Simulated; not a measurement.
# Single-point calculation, with input and output: Cs2Re3

- system: Cs2Re3 (5 atoms in the cell)
- method: DFT PBE, scalar-relativistic, plane waves, PAW, no spin polarisation

The structure was made by a generator, so it may or may not be a known phase. Figures and captions count atoms from 1; the log counts them from 0 in places.

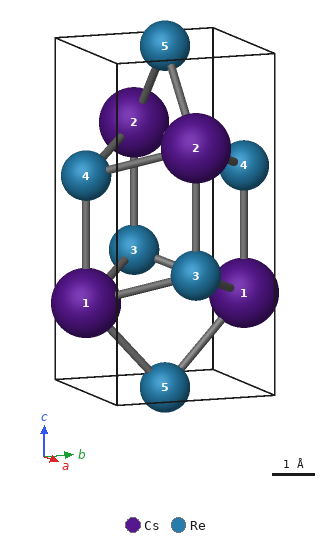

**Figure 1.** The input geometry (ball-and-stick view of the cell of the calculation, seen slightly off an axis; atoms are numbered from 1 in the order of the input). An atom can appear more than once, as a periodic image.

## Input
```yaml
crystal:
  lattice:
    - [4.11968125, 0.0, 0.0]
    - [0.0, 4.11968125, 0.0]
    - [0.0, 0.0, 8.42087316]
  atoms:
    - { symbol: Cs, position: [0.5, 0.0, 0.26215757] }
    - { symbol: Cs, position: [0.0, 0.5, 0.73784243] }
    - { symbol: Re, position: [0.0, 0.5, 0.36525381] }
    - { symbol: Re, position: [0.5, 0.0, 0.63474619] }
    - { symbol: Re, position: [0.5, 0.5, 0.0] }
basis:
  ecutwfc: 420
kpoints:
  mp_grid: { grid: [4, 4, 2] }
hamiltonian:
  xc: pbe
scf:
  occupations: { method: gaussian, width: 0.1 }
  lower_state_search: "off"
output:
  forces: true
  stress: true
  eigenvalues: true
```

Run on 1 thread of Intel Xeon (Granite Rapids), 16 GiB of memory available, shared host.

Command:
```bash
dft run input.yaml --threads 1 --pin off --max-ram 2560MiB --backend cpu --events-out ev --progress --plain --runs-dir out
```

## Log
```
Engine: dft, x86_64-unknown-linux-gnu
Pseudopotentials: kind: paw
Pseudopotential: Cs, paw, valence charge 9, recommended cutoff 420 eV (normal), Cs.paw
Pseudopotential: Re, paw, valence charge 15, recommended cutoff 420 eV (normal), Re.paw
Functional definition: PBE
  parameter kappa = 0.804
  parameter beta = 0.06672455060314922
  exchange = pbe_x(kappa = kappa, mu = beta*pi^2/3)
  correlation = pbe_c(beta = beta)
Crystal: 5 atoms, lattice volume = 142.917 Å³
Basis set: ecut = 420 eV, 2781 PW (Γ), exchange–correlation on 60×60×120 points (8 copies of the dense FFT grid, shifted against one another)
Bands: 38, of which v1, the nominal top of the filled ones, is band 32 counted from 1 (31 counted from 0)
Symmetry: 8 space group operations
Space group: P-4m2 (ITA 115), of the structure as read, at distance tolerance 5.2e-5 Å
k-points: 12 of 32
Non-local potential: Cs, projectors of the file, l = 0: 3, l = 1: 2, l = 2: 2, l = 3: 2
Non-local potential: Re, projectors of the file, l = 0: 3, l = 1: 2, l = 2: 2, l = 3: 1
PAW form: soft (Blöchl's): semilocal exchange-correlation on the pseudo side does not see the compensation charge
PAW one-centre angular grid: Cs, 194 points (default); XC on 64 Gauss nodes
PAW one-centre angular grid: Re, 590 points (default); XC on 64 Gauss nodes
Initial density: superposition of atomic densities (neutral atoms: chi_scale 0, normalization atom), corrected by the library's trained network
Initial wavefunctions: pseudopotential atomic-orbital guess
Functional: x = pbe(κ = 0.804, μ = 0.2195149727645171), c = pbe(β = 0.06672455060314922)
SCF iter   1: F=—  HF=-43925.033698 eV  |F-HF|=—  |Δ(HF+E_count)|=         —  Δρ=1.79e-2  dr2=1.84e0  ethr=1.77e-3  ⟨swp⟩=5.8  Hψ=1655  notcnv=0
preconditioner: auto → LDOS  [metal: Δε(μ)=0.007 eV  Ē_g=4.482 eV  σ=0.100 eV  W_gap=0.04  n_scr=38 (ndim 8)  ℏωp=18.4 eV  f_vac=0.017  D(μ)=15.02/eV (n_scr^D=194)  β→1.0]
SCF iter   2: F=—  HF=-43924.981231 eV  |F-HF|=—  |Δ(HF+E_count)|=   5.25e-2  Δρ=9.94e-3  dr2=1.09e-1  ethr=1.77e-3  ⟨swp⟩=2.0  Hψ=607  notcnv=0  defer=3
SCF iter   3: F=—  HF=-43924.983076 eV  |F-HF|=—  |Δ(HF+E_count)|=   1.85e-3  Δρ=9.03e-3  dr2=9.87e-2  ethr=1.73e-4  ⟨swp⟩=2.1  Hψ=862  notcnv=0  defer=2
SCF iter   4: F=—  HF=-43924.964776 eV  |F-HF|=—  |Δ(HF+E_count)|=   1.83e-2  Δρ=3.33e-3  dr2=1.59e-2  ethr=1.57e-4  ⟨swp⟩=1.0  Hψ=454  notcnv=0  defer=2
SCF iter   5: F=—  HF=-43924.962112 eV  |F-HF|=—  |Δ(HF+E_count)|=   2.66e-3  Δρ=1.50e-3  dr2=3.02e-3  ethr=2.52e-5  ⟨swp⟩=2.2  Hψ=569  notcnv=0  defer=2
SCF iter   6: F=—  HF=-43924.961575 eV  |F-HF|=—  |Δ(HF+E_count)|=   5.37e-4  Δρ=1.72e-4  dr2=5.96e-5  ethr=4.80e-6  ⟨swp⟩=1.2  Hψ=457  notcnv=0  defer=2
SCF iter   7: F=—  HF=-43924.961628 eV  |F-HF|=—  |Δ(HF+E_count)|=   5.33e-5  Δρ=5.90e-5  dr2=5.19e-6  ethr=9.45e-8  ⟨swp⟩=2.0  Hψ=654  notcnv=0  defer=2
SCF iter   8: F=—  HF=-43924.961631 eV  |F-HF|=—  |Δ(HF+E_count)|=   2.25e-6  Δρ=2.31e-5  dr2=9.19e-7  ethr=8.23e-9  ⟨swp⟩=2.2  Hψ=606  notcnv=0  defer=2
SCF iter   9: F=-43924.961631 eV  HF=-43924.961631 eV  |F-HF|=2.75e-8  |Δ(HF+E_count)|=   1.91e-7  Δρ=6.49e-6  dr2=8.44e-8  ethr=1.59e-10  ⟨swp⟩=3.8  Hψ=1622  notcnv=0
SCF 1 converged in 9 iterations: F = -43924.961631 eV  dr2 = 8.44e-8
  greatest PAW one-centre occupation: 0.999 electrons in one spin orbital (limit 2), on the Re atom at site 3 (counted from 0), in its partial waves of l = 0
```

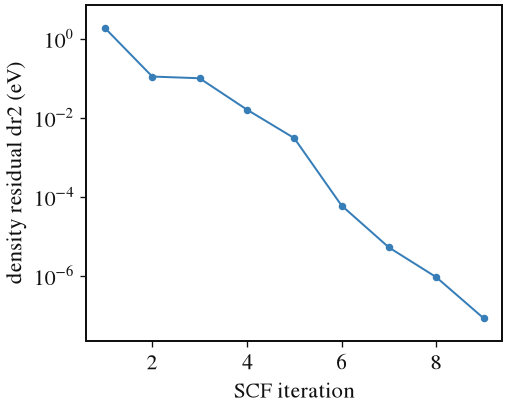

**Figure 2.** Convergence of the self-consistent field: density residual dr2 against the SCF iteration. The residual falls at every step.

```
SCF converged after 9 iterations
Free energy (F): -43924.961631 eV
Harris-Foulkes:  -43924.961631 eV  (|F-HF|=2.75e-8)
Internal energy: -43924.884728 eV  (E = F + TS)
E sigma→0 (E₀):  -43924.923179 eV
Entropy (-TS):   -0.076903 eV (-15.381 meV/atom)
Fermi energy:    11.024534 eV
--- Per-component energies (eV) ---
  E_band       = -747.694755
  E_kinetic    = 1886.941148
  E_local      = -4689.493551  (includes V_loc(G=0)·N_el)
  E_nonlocal   = 230.691844
  E_hartree    = 1720.626055
  E_xc         = -1541.369164
  E_vxc        = -1141.663358  (∫ρ·V_xc dr)
  E_paw        = -36115.745314  (= ΣΔE_a)
  E_vpaw       = -475.431651  (= ΣTr[D̂ρ^β])
  E_aug_tail   = -0.000235  (compensation charges beyond the density's cutoff)
  E_ewald      = -5416.535511
  E_smearing   = -0.076903  (= −TS)
  E_closure    = -0.000000  (closes the sum)
  Σ components = -43924.961631   (vs F -43924.961631, Δ=0.00e0)
--- Forces (eV/Å), atoms counted from 1 ---
  atom   1  Cs    -0.00000000     0.00000000    -0.62546876
  atom   2  Cs    -0.00000000     0.00000000     0.62546876
  atom   3  Re    -0.00000000    -0.00000000     0.88835092
  atom   4  Re    -0.00000000     0.00000000    -0.88835092
  atom   5  Re     0.00000000    -0.00000000    -0.00000000
  max |Σ_I F_I| component: 1.20e-16 eV/Å
--- Stress (GPa, compression-positive) ---
       -6.583773       0.000000       0.000000
        0.000000      -6.583773       0.000000
        0.000000       0.000000     -12.893671
  P = ⅓ Tr σ = -8.6871 GPa (-86.871 kbar)
--- Band table (eV; the first three rows and the last of 12) ---
  k-point 0: bands = ["-68.4994", "-68.4985", "-68.4785", "-30.4349", "-30.4312", "-30.4091", "-30.4078", "-30.4078", "-30.3759", "-30.3759", "-30.3557", "-30.3557", "-10.7597", "-10.6998", "1.5099", "2.0945", "2.4215", "2.4215", "2.6454", "2.6454", "7.3449", "8.4445", "8.9628", "9.4704", "9.6953", "9.7856", "10.0745", "10.0745", "10.3006", "10.4209", "10.4675", "10.7184", "10.7184", "11.1467", "11.5160", "11.5160", "11.7770", "11.8769"]
  k-point 1: bands = ["-68.4994", "-68.4985", "-68.4785", "-30.4409", "-30.4178", "-30.4165", "-30.4077", "-30.4077", "-30.3761", "-30.3761", "-30.3556", "-30.3556", "-10.7336", "-10.7259", "1.7517", "1.7782", "2.4240", "2.4240", "2.6435", "2.6435", "8.3312", "8.5126", "8.6535", "9.0578", "9.6978", "9.8131", "9.9077", "9.9077", "9.9374", "10.3562", "10.6710", "10.8527", "10.8527", "10.9652", "11.1882", "11.6728", "11.6728", "12.0435"]
  k-point 2: bands = ["-68.4992", "-68.4986", "-68.4785", "-30.4362", "-30.4293", "-30.4131", "-30.4073", "-30.4067", "-30.3791", "-30.3761", "-30.3583", "-30.3555", "-10.6945", "-10.6520", "1.5813", "1.7340", "2.0158", "2.1407", "2.3623", "2.5802", "8.3730", "9.0194", "9.1433", "9.4848", "9.7427", "9.7636", "9.9436", "10.0416", "10.4148", "10.7929", "10.8583", "10.9597", "11.0217", "11.2879", "11.5114", "11.5144", "12.0309", "12.5118"]
  k-point 11: bands = ["-68.4988", "-68.4988", "-68.4784", "-30.4327", "-30.4233", "-30.4233", "-30.4133", "-30.4041", "-30.3907", "-30.3749", "-30.3608", "-30.3608", "-10.5631", "-10.5631", "1.3854", "1.6096", "1.8047", "1.8352", "2.1241", "2.1241", "8.8882", "8.8882", "9.1367", "9.2261", "10.0451", "10.5557", "10.5557", "10.7399", "10.9675", "10.9675", "11.2629", "11.3360", "11.3360", "11.6308", "11.7473", "11.8089", "12.0534", "12.0534"]
```

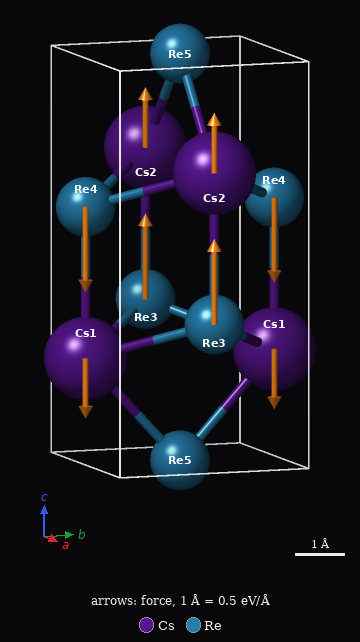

**Figure 3.** Forces on the atoms as orange arrows (ball-and-stick view of the cell of the calculation, seen slightly off an axis; atoms are numbered from 1 in the order of the input). The largest act on Re3, Re4 (0.89 eV/Å); Cs1, Cs2 (0.63 eV/Å). The geometry is not a stationary point of this energy.

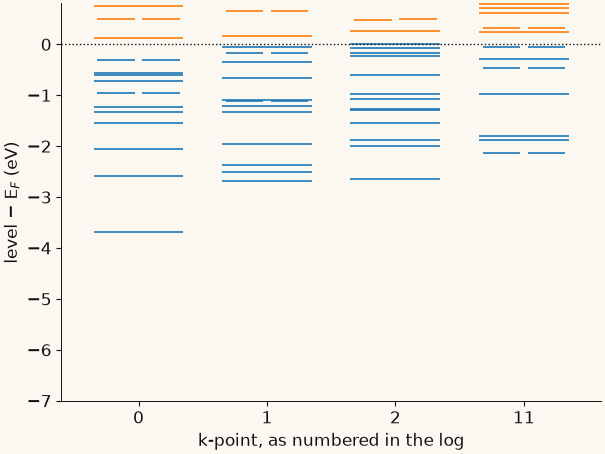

**Figure 4.** Kohn–Sham levels near the Fermi level (dotted) at the few k-points that the log prints; levels within 0.02 eV of each other stand side by side. The system is metallic on the full mesh.

## Results in brief

```csv
quantity,value
outcome,converged
space group (tolerance 0.01 Å),P-4m2 (115)
electrons treated,63
free energy,−43924.9616 eV
Fermi energy,11.025 eV
gap on the k-point mesh,none (metallic)
pressure,−8.69 GPa
largest force (length of the vector),0.888 eV/Å
wall time,2.8 s
peak memory,0.43 GiB
```

## Notes

Spin–orbit coupling is left out, which matters for Re.
